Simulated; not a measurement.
# Formation energy and levels of the hydrogen interstitial H_i (bond centre, by F) in KF (Fm-3m)

Aim: at which Fermi levels does H_i (bond centre, by F) in KF (Fm-3m) change its charge? The model is a cell of 54 host atoms with 1 H put in.

Method: place-levels on PBEsol runs: charge-transition levels and formation energies with image-charge correction and potential alignment at the atomic sites; PAW set soft_1.

### Step 1. Starting point

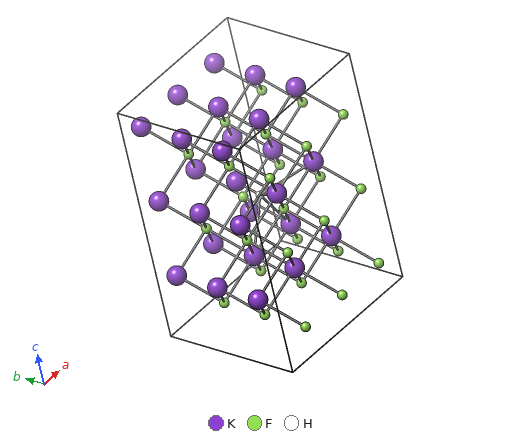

The cell as given, slightly off an axis (potassium purple, fluorine green, hydrogen white).

The cell holds 55 atoms: 27 K, 27 F and 1 H. Its edges and angles: a = 11.262 Å, b = 11.262 Å, c = 11.262 Å, α = 60.0°, β = 60.0°, γ = 60.0°. It derives from KF (space group Fm-3m). Nearest the centre at fractional (0.417, 0.583, 0.583): H55 at 0.00 Å, F28 at 1.33 Å, K35 at 1.33 Å, K29 at 2.97 Å, K33 at 2.97 Å, K47 at 2.97 Å, K51 at 2.97 Å, F16 at 2.97 Å.

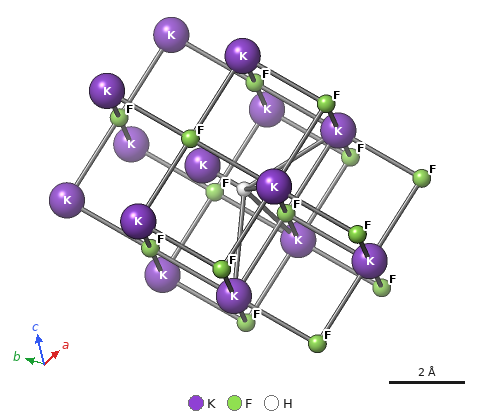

The atoms within 5 Å of the centre.

Screening for the image-charge correction: ε∞ = 2.02, ε0 = 6.21, from a response run on this crystal (DFPT, PBEsol) at that run's own cell.

The cell's shortest repeat is 11.3 Å.

### Step 2. What was run first

Levels follow from differences of total energies between charge states, each relaxed by itself.

Each atom starts 0.05 Å or so off its site in a random direction: a symmetric start keeps its symmetry, and would miss off-centre moves and Jahn–Teller distortions. Forces are taken at one point at (¼, ¼, ¼). The cell holds 1 electron more than the neutral one, with a uniform background that keeps it neutral on the whole.

The sampling was tested on the host first: at the k-points planned (1x1x1 shifted 0.25 0.25 0.25) its energy lies 0.000 eV an atom from the dense-mesh value, under the bound of 0.02 eV set for this test; that bounds the host's error, not the defect's.

One of the inputs; charge, spin and start change from state to state.

qm1.relax/input.yaml

```yaml
crystal:
  lattice:
    - [0.0, 7.9632402, 7.9632402]
    - [7.9632402, 0.0, 7.9632402]
    - [7.9632402, 7.9632402, 0.0]
  atoms:
    - { symbol: K, position: [0.0, 0.0, 0.0] }
    - { symbol: F, position: [0.16666667, 0.16666667, 0.16666667] }
[... 7 atom lines left out ...]
    - { symbol: F, position: [0.16666667, 0.5, 0.5] }
[... 1 atom line left out ...]
    - { symbol: F, position: [0.16666667, 0.5, 0.83333333] }
[... 3 atom lines left out ...]
    - { symbol: F, position: [0.16666667, 0.83333333, 0.5] }
    - { symbol: K, position: [0.0, 0.66666667, 0.66666667] }
[... 3 atom lines left out ...]
    - { symbol: K, position: [0.33333333, 0.0, 0.33333333] }
[... 2 atom lines left out ...]
    - { symbol: F, position: [0.5, 0.16666667, 0.83333333] }
    - { symbol: K, position: [0.33333333, 0.33333333, 0.0] }
[... 2 atom lines left out ...]
    - { symbol: F, position: [0.5, 0.5, 0.5] }
    - { symbol: K, position: [0.33333333, 0.33333333, 0.66666667] }
    - { symbol: F, position: [0.5, 0.5, 0.83333333] }
[... 1 atom line left out ...]
    - { symbol: F, position: [0.5, 0.83333333, 0.16666667] }
    - { symbol: K, position: [0.33333333, 0.66666667, 0.33333333] }
    - { symbol: F, position: [0.5, 0.83333333, 0.5] }
    - { symbol: K, position: [0.33333333, 0.66666667, 0.66666667] }
[... 9 atom lines left out ...]
    - { symbol: K, position: [0.66666667, 0.33333333, 0.33333333] }
    - { symbol: F, position: [0.83333333, 0.5, 0.5] }
    - { symbol: K, position: [0.66666667, 0.33333333, 0.66666667] }
[... 3 atom lines left out ...]
    - { symbol: K, position: [0.66666667, 0.66666667, 0.33333333] }
[... 1 atom line left out ...]
    - { symbol: K, position: [0.66666667, 0.66666667, 0.66666667] }
[... 1 atom line left out ...]
    - { symbol: H, position: [0.416667, 0.583333, 0.583333] }
  host:
    repeats: [3, 3, 3]
    atoms:
      - { symbol: K, position: [0.0, 0.0, 0.0] }
      - { symbol: F, position: [0.5, 0.5, 0.5] }
total_charge: -1
basis:
  ecutwfc: 420
  xc_grid: 2
hamiltonian:
  xc: pbesol
  pseudopotentials: { kind: paw, paw: { folder: soft_1 }, xc_functional: pbe }
kpoints:
  mp_grid: { grid: [1, 1, 1], shift: [0.25, 0.25, 0.25] }
scf:
  occupations: { method: fixed }
  max_iter: 60
output:
  forces: true
  charged_corrections:
    epsilon: 2.02
    static_epsilon: 6.21
    defect_position: [0.416667, 0.583333, 0.583333]
relax:
  f_tol: 0.02
  max_steps: 80
  random_displacement: { amplitude: 0.05, seed: 2664 }
checkpoint:
  write: "../qm1.relax.run"
  compress: false
  write_wavefunctions: true
  write_every: 100000
```

Run with:

```sh
$ dft run input.yaml --threads 4 --pin off --max-ram 7536MiB --backend cpu --events-out ev --progress --plain --runs-dir out
```

Defect states can disperse in a cell of this size, so the energy is taken again at a 2×2×2 shifted mesh, on the relaxed structure.

The run of this state that the levels use, under PBEsol:

qm1.point/input.yaml

```yaml
crystal:
  checkpoint: "../qm1.relax.run"
  host: checkpoint
total_charge: -1
basis:
  ecutwfc: 420
  xc_grid: 2
hamiltonian:
  xc: pbesol
  pseudopotentials: { kind: paw, paw: { folder: soft_1 }, xc_functional: pbe }
kpoints:
  mp_grid: { grid: [2, 2, 2], shift: [0.5, 0.5, 0.5] }
scf:
  occupations: { method: fermi_dirac, width: 0.01 }
  max_iter: 60
output:
  forces: true
  eigenvalues: true
  charged_corrections:
    epsilon: 2.02
    static_epsilon: 6.21
    defect_position: [0.416667, 0.583333, 0.583333]
  eigenstates: { localisation: true }
  populations: true
  band_densities: [{ bands: [v1, v1] }, { bands: [c1, c1] }]
  write_density: true
  write_potential: true
  volumetric_format: npy
checkpoint:
  read: "../qm1.relax.run"
  write: "../qm1.point.run"
  compress: false
  write_wavefunctions: false
  write_every: 100000
```

Relaxations under PBEsol at one point at (¼, ¼, ¼); times on 4 threads of Intel Xeon Platinum 8259CL at 2.50GHz (Skylake/Cascade Lake), shared host:

| charge | moment (μB) | occupations | outcome | steps | largest displacement against the far atoms (Å) | time |
| --- | --- | --- | --- | --- | --- | --- |
| −1 | 0 | fixed | converged | 16 | 1.87 | 3.6 min |
| 0 | 1 | fixed | converged | 17 | 1.89 | 7.3 min |
| +1 | 0 | fixed | converged | 15 | 1.31 | 3.2 min |

Single points under PBEsol at a 2×2×2 shifted mesh; times on 4 threads of Intel Xeon Platinum 8259CL at 2.50GHz (Skylake/Cascade Lake), shared host:

```
charge  moment (μB)  occupations    outcome     time
    −1            0  fermi-dirac  converged     71 s
     0            1  fermi-dirac  converged  2.9 min
    +1            0  fermi-dirac  converged     74 s
```

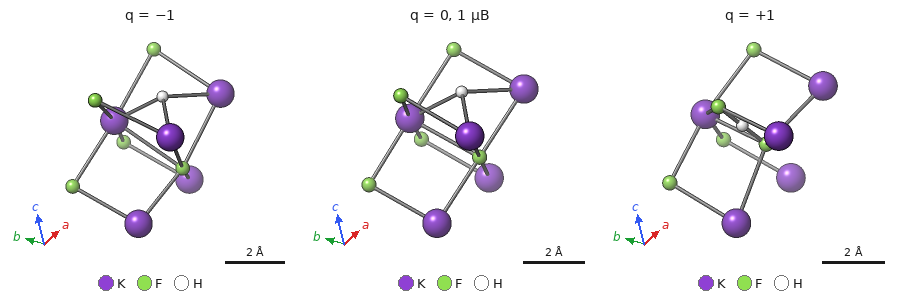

The structures near the centre after relaxation with PBEsol, by charge.

Distances (Å) from H55 to the nearest atoms after relaxation with PBEsol:

| charge | moment (μB) | 1. | 2. | 3. | 4. | 5. | 6. |
| --- | --- | --- | --- | --- | --- | --- | --- |
| −1 | 0 | K 2.30 | K 2.30 | K 2.30 | K 2.30 | F 2.68 | F 2.68 |
| 0 | 1 | F 2.33 | F 2.33 | F 2.33 | F 2.35 | K 2.38 | K 2.39 |
| +1 | 0 | F 1.15 | F 1.15 | K 2.36 | K 2.36 | K 3.24 | K 3.24 |

### Step 3. Placing the levels, PBEsol

A charged cell interacts with its images and the background, and its potential has another zero than the host's. place-levels removes the first by a point-charge model, screened by the static dielectric constant since the ions have relaxed around the charge, and the second by comparing potentials at atoms far from the defect.

The host is a run of the defect-free crystal in the same cutoffs, grids and k-points, so that basis and sampling errors cancel in part in the differences. Its band edges come from a run of the primitive cell that searches the zone for them. Chemical potentials are energies per atom of H (H2 molecule), run with the same functional and cutoff.

levels.point.yaml

```yaml
host:
  run: host.point.run
  levels_from: { run: edges.point.run }
states: [qm1.point.run, q0_M1.point.run, qp1.point.run]
geometry_from:
  qm1.point.run: qm1.relax.run
  q0_M1.point.run: q0_M1.relax.run
  qp1.point.run: qp1.relax.run
chemical_potentials:
  H:
    energy: -15.609228
    dataset: "<sha256 of the dataset>"
epsilon: 2.02
static_epsilon: 6.21
vertical:
  - { from: qm1.point.run, to: qm1.point_neutral.run }
  - { from: qp1.point.run, to: qp1.point_neutral.run }
```

Run with:

```sh
$ dft place-levels levels.point.yaml -- --threads 4 --pin off --max-ram 7536MiB
```

Numbers of over 12 decimals in the logs are rounded to 6 here.

The log of the run:

```text
[... repeated set-up lines and file paths are left out, and long positions are rounded to six places ...]
(+1/0) 5.180 eV above the valence edge, 0.965 eV under the conduction edge; not on the lower envelope
(0/-1) 4.193 eV above the valence edge, 1.952 eV under the conduction edge; not on the lower envelope
(+1/-1) 4.687 eV above the valence edge, 1.459 eV under the conduction edge: charges between them are lowest nowhere
formation energy of charge +1: -2.518 eV with the Fermi level at the valence edge
formation energy of charge 0: +2.662 eV with the Fermi level at the valence edge
formation energy of charge -1: +6.855 eV with the Fermi level at the valence edge
vertical -1 to 0: no energy, since no alignment is typed
  the change from vertical[0].from (qm1.point.run) to vertical[0].to (qm1.point_neutral.run): by its potential at epsilon 2.02 it stands at 0.416 0.420 0.749, with an rms radius of about 1.4 Å (0.8 0.8 0.8 Å across the planes of the cell's vectors); [...]
vertical +1 to 0: no energy, since no alignment is typed
  the change from vertical[1].from (qp1.point.run) to vertical[1].to (qp1.point_neutral.run): by its potential at epsilon 2.02 it stands at 0.260 0.503 0.739, with an rms radius of about 5.9 Å (3.9 2.4 3.9 Å across the planes of the cell's vectors); [...]
  edges by pbesol of host.levels_from (edges.point.run), its mesh sampled to repeats of 33.79 Å (the valence edge +0.026 eV and the conduction edge -0.203 eV from those of the host's own run), gap 6.145 eV; the host is sampled to repeats of 22.52 Å
  the defect's cells are sampled to repeats of 22.52 Å, like sampling
  charge +1: -62635.5914 eV with its correction of +0.353 eV, at epsilon 6.21, aligned at sites: +0.0187 eV, mean over 10 atomic sites at or beyond 5.63 Å from the defect at [0.4167, 0.5833, 0.5833], with +0.000000 for the charge's moments and without [...]
  charge 0: +0.000 eV for its dipole among its images, +0.000 omitted
  charge -1: -62623.2522 eV with its correction of +0.299 eV, at epsilon 6.21, aligned at sites: +0.0346 eV, mean over 10 atomic sites at or beyond 5.63 Å from the defect at [0.4167, 0.5833, 0.5833], with +0.000000 for the charge's moments and without [...]
  of states[2] (qp1.point.run): it parts from the run at its places by a charge that spreads by about 3.9 Å along one vector (1.6 Å or more is wide), by its potential at epsilon 2.02, taken for that of held ions (one typed too small widens it), where the cell [...]
  of states[1] (q0_M1.point.run): its alignment with the host at atomic sites is doubtful: the cell is too small to show whether the defect's potential has decayed: take a larger one; stability_check_not_made
  of states[0] (qm1.point.run): its alignment with the host at atomic sites is doubtful: the cell is too small to show whether the defect's potential has decayed: take a larger one
  of vertical[1].from (qp1.point.run): it parts from the run at its places by a charge that spreads by about 3.9 Å along one vector (1.6 Å or more is wide), by its potential at epsilon 2.02, taken for that of held ions (one typed too small widens it), where [...]
  of vertical[1].to (qp1.point_neutral.run): its moments are held at its close (magnetization.spin_locking), by a field of 0.170 eV a Bohr magneton, and its energy and levels are of the state that this holds: a run that lets them go can end lower
```

The job ended after 0.67 s (4 threads of Intel Xeon Platinum 8259CL at 2.50GHz (Skylake/Cascade Lake), shared host).

Under PBEsol the gap is 6.15 eV, (+1/0) 5.18, (0/−1) 4.19 eV; the steps are inverted, so the lowest state changes at (+1/−1) 4.69 eV.

Levels between the charges placed, in eV above the valence top:

```csv
,gap (eV),(+1/0),(0/−1)
PBEsol,6.15,5.18,4.19
```

Corrections by state:

```
charge  moment (μB)  image terms and alignment (eV)  band filling (eV)  ε used  over the lowest of its charge, as the program ranks them, band filling apart (eV)
    +1          0.0                           0.353                  -    6.21                                                                              0.000
     0          1.0                           0.000                  -       -                                                                              0.000
    −1          0.0                           0.299                  -    6.21                                                                              0.000
```

The charged structures listed were also run neutral, and place-levels reads from each pair, by the potential or the spins, how wide the charge is by which they differ; that can be the carrier of either run.

```csv
charge,rms radius (Å),spread where it is widest against the cell (Å),wide from (Å),reading
+1,5.9,3.86,1.59,wide
−1,1.4,0.82,1.59,narrow
```

The neutral runs of these pairs need not share the spin of the lowest neutral state, and very wide values only mean spread over the cell.

From the program's caveats on the states, each cut to its opening words:

- charge +1: it parts from the run at its places by a charge that spreads by about 3.9 Å along one vector (1.6 Å or more is wide), by its potential at epsilon 2.02, taken [...]
- charge +1, 0 (1 μB), −1: its alignment with the host at atomic sites is doubtful: the cell is too small to show whether the defect's potential has decayed: take a larger one
- charge +1: the far atoms show a dipole or second moment of the defect's charge, for which the correction takes or leaves out 0.278 eV: further moments aren't read, and [...]
- charge 0 (1 μB): flagged: stability check not made

The host's formation energy from the elements is -2.715 eV per atom; it sets how far the chemical potentials can move.

Limit set by the element alone; other compounds of these elements are not counted. Chemical potentials from the elements' reference states: F 0.00 eV, K -5.43 eV, H 0.00 eV. Formation energy by charge state (F-rich; gap 6.15 eV):

```
charge  at valence top (eV)  at conduction bottom (eV)  correction included (eV)
    +1                -2.52                       3.63                      0.35
     0                 2.66                       2.66                      0.00
    −1                 6.85                       0.71                      0.30
```

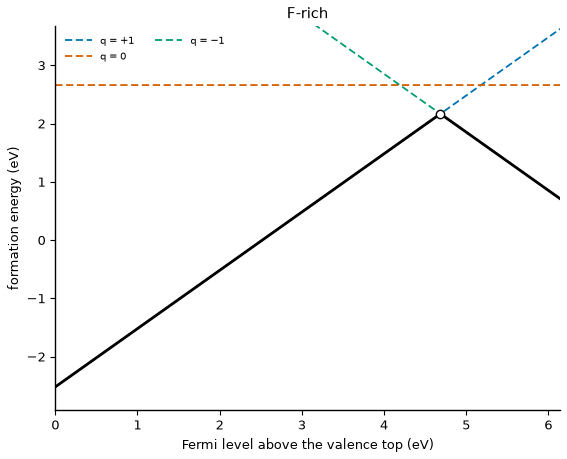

Formation energy against Fermi level; the thick line follows the lowest charge state and circles mark the transition levels.

Limit set by the element alone; other compounds of these elements are not counted. Chemical potentials from the elements' reference states: K 0.00 eV, F -5.43 eV, H 0.00 eV. Formation energy by charge state (K-rich; gap 6.15 eV):

| charge | at valence top (eV) | at conduction bottom (eV) | correction included (eV) |
| --- | --- | --- | --- |
| +1 | -2.52 | 3.63 | 0.35 |
| 0 | 2.66 | 2.66 | 0.00 |
| −1 | 6.85 | 0.71 | 0.30 |

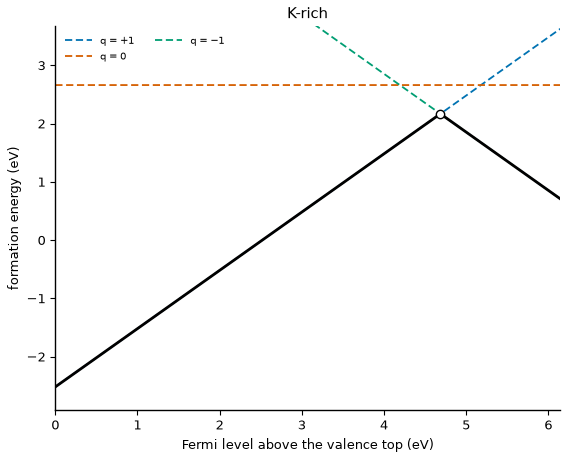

Formation energy against Fermi level; the thick line follows the lowest charge state and circles mark the transition levels.

### Step 4. The same at the relaxations' own k-points

The relaxations' own energies give the levels at their sampling, for comparison.

levels.relax_mesh.yaml

```yaml
host:
  run: host.relax.run
  levels_from: { run: edges.relax.run }
states: [qm1.relax.run, q0_M1.relax.run, qp1.relax.run]
chemical_potentials:
  H:
    energy: -15.609228
    dataset: "<sha256 of the dataset>"
```

Run with:

```sh
$ dft place-levels levels.relax_mesh.yaml -- --threads 4 --pin off --max-ram 7536MiB
```

The log of the run:

```text
[...]
formation energy of charge +1: -2.519 eV with the Fermi level at the valence edge
formation energy of charge 0: +2.661 eV with the Fermi level at the valence edge
formation energy of charge -1: +6.837 eV with the Fermi level at the valence edge
  edges by pbesol of host.levels_from (edges.relax.run), its mesh sampled to repeats of 33.79 Å (the valence edge +0.025 eV and the conduction edge -0.203 eV from those of the host's own run), gap 6.145 eV; the host is sampled to repeats of 11.26 Å
[... the lines on each state left out ...]
```

Wall time 0.24 s (4 threads).

Levels between neighbouring charges, in eV above the valence top:

|  | gap (eV) | (+1/0) | (0/−1) |
| --- | --- | --- | --- |
| one point at (¼, ¼, ¼) | 6.15 | 5.18 | 4.18 |
| a 2×2×2 shifted mesh | 6.15 | 5.18 | 4.19 |

Going from one point at (¼, ¼, ¼) to a 2×2×2 shifted mesh moves the levels that carry no band-filling term by up to 0.02 eV and formation energies against the elements by up to 0.02 eV.

### Step 5. Placing the levels, r2SCAN

r2SCAN on the same structure is run to see how far the result rests on the functional, though not on the errors that semilocal functionals share; the sampling changes too, to one point at (¼, ¼, ¼), so differences hold both changes.

qm1.r2scan/input.yaml

```yaml
crystal:
  checkpoint: "../qm1.relax.run"
  host: checkpoint
total_charge: -1
basis:
  ecutwfc: 500
  xc_grid: 2
hamiltonian:
  xc: r2scan
  pseudopotentials: { kind: paw, paw: { folder: soft_1 } }
kpoints:
  mp_grid: { grid: [1, 1, 1], shift: [0.25, 0.25, 0.25] }
scf:
  occupations: { method: fermi_dirac, width: 0.01 }
  max_iter: 60
output:
  forces: true
  eigenvalues: true
  charged_corrections:
    epsilon: 2.02
    static_epsilon: 6.21
    defect_position: [0.416667, 0.583333, 0.583333]
  eigenstates: { localisation: true }
  populations: true
  band_densities: [{ bands: [v1, v1] }, { bands: [c1, c1] }]
  write_density: true
  write_potential: true
  volumetric_format: npy
checkpoint:
  write: "../qm1.r2scan.run"
  compress: false
  write_wavefunctions: false
  write_every: 100000
```

Run time: 52 s. Hardware: 4 threads; peak memory 2.5 GiB.

levels.r2scan.yaml

```yaml
host:
  run: host.r2scan.run
states: [qm1.r2scan.run, q0_M1.r2scan.run, qp1.r2scan.run]
geometry_from:
  qm1.r2scan.run: qm1.relax.run
  q0_M1.r2scan.run: q0_M1.relax.run
  qp1.r2scan.run: qp1.relax.run
chemical_potentials:
  H:
    energy: -15.945394
    dataset: "<sha256 of the dataset>"
```

Run with:

```sh
$ dft place-levels levels.r2scan.yaml -- --threads 4 --pin off --max-ram 7536MiB
```

The log of the run:

```text
[...]
formation energy of charge +1: -2.544 eV with the Fermi level at the valence edge
formation energy of charge 0: +2.711 eV with the Fermi level at the valence edge
formation energy of charge -1: +7.473 eV with the Fermi level at the valence edge
  edges by r2scan, gap 6.940 eV; the host is sampled to repeats of 11.26 Å
[... the lines on each state left out ...]
```

Run time: 0.34 s. Hardware: 4 threads.

Under r2SCAN the gap is 6.94 eV, (+1/0) 5.25, (0/−1) 4.76 eV; the steps are inverted, so the lowest state changes at (+1/−1) 5.01 eV.

### Step 6. The ladder

Levels between neighbouring charges, in eV above each run's own valence top:

```csv
,gap (eV),(+1/0),(0/−1),CPU time a state at this stage (restarts are quicker than cold starts)
"PBEsol, 2×2×2 shifted mesh",6.15,5.18,4.19,6.5 min
"r2SCAN on PBEsol structures, (¼, ¼, ¼)",6.94,5.25,4.76,5.2 min
```

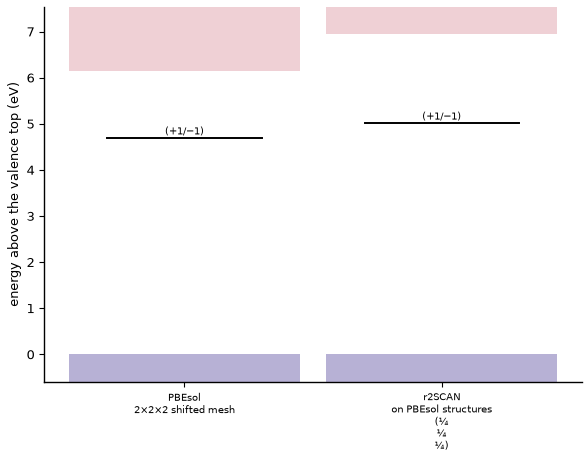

Levels between stable charges at each rung, each against its own band edges (shaded).

### Step 7. Outcome

```
gap of the host                                                          : 6.15 eV (PBEsol)
level (plus 1/0)                                                         : 5.18 eV above the valence top, not a change between lowest states
level (0/minus 1)                                                        : 4.19 eV above the valence top, not a change between lowest states
level (plus 1/minus 1)                                                   : 4.69 eV above the valence top
lowest of the charges placed, just above the valence top (0.02 eV)       : +1
lowest of the charges placed, just below the conduction bottom (0.02 eV) : −1
lowest formation energy at mid-gap of the charges run, F-rich            : 0.55 eV
lowest formation energy at mid-gap of the charges run, K-rich            : 0.55 eV
```

Of the charges placed (−1, 0 and +1), the lowest changes at 4.69 eV (+1/−1) above the valence top, in a gap of 6.15 eV. (+1/−1) passes over charge 0, which lies 0.49 eV above the two there; a lower structure or spin state of it, if missed, would change that. Charges above +1 and below −1 were not placed, so these runs say nothing of levels that involve them. States placed: +1 at 0 μB; 0 at 1 μB; −1 at 0 μB. Other spin states or structures, where not listed, weren't placed. At charge −1, 0 and +1 the atom put in ends up to 1.9 Å from its starting place, so the name tells the start alone and the levels can join different sites. H is taken at its element; compounds, which aren't counted here, bound the chemical potentials and would shift these formation energies. Going from one point at (¼, ¼, ¼) to a 2×2×2 shifted mesh moves the levels that carry no band-filling term by up to 0.02 eV and formation energies against the elements by up to 0.02 eV. The program doubts the alignment of potentials for at least one state, a sign that the cell is small. Keep in mind: PBEsol makes the gap too small and tends to spread out bound carriers; where a gas molecule sets a chemical potential or the host's formation energy, its binding is uncorrected.

[Logs are printed without paths, hosts, clocks, repeated set-up lines and the standing remarks that a program may print on its own settings, such as how far it seeks lower states.]

[Hosts, paths, dates, database ids (printed as entryN), source tags and the programs' standing remarks are cut or masked in the printed files.]

[Where a table of states has a column of steps, it counts the stored structures, which are thinned; the runs took as many ionic steps or more.]

[A defect's name tells the site on which it was built; relaxed atoms can leave that site.]

[For some hosts the program warned that the k-mesh of the response run may be too coarse for force constants and the static dielectric constant; such warnings are not shown here.]
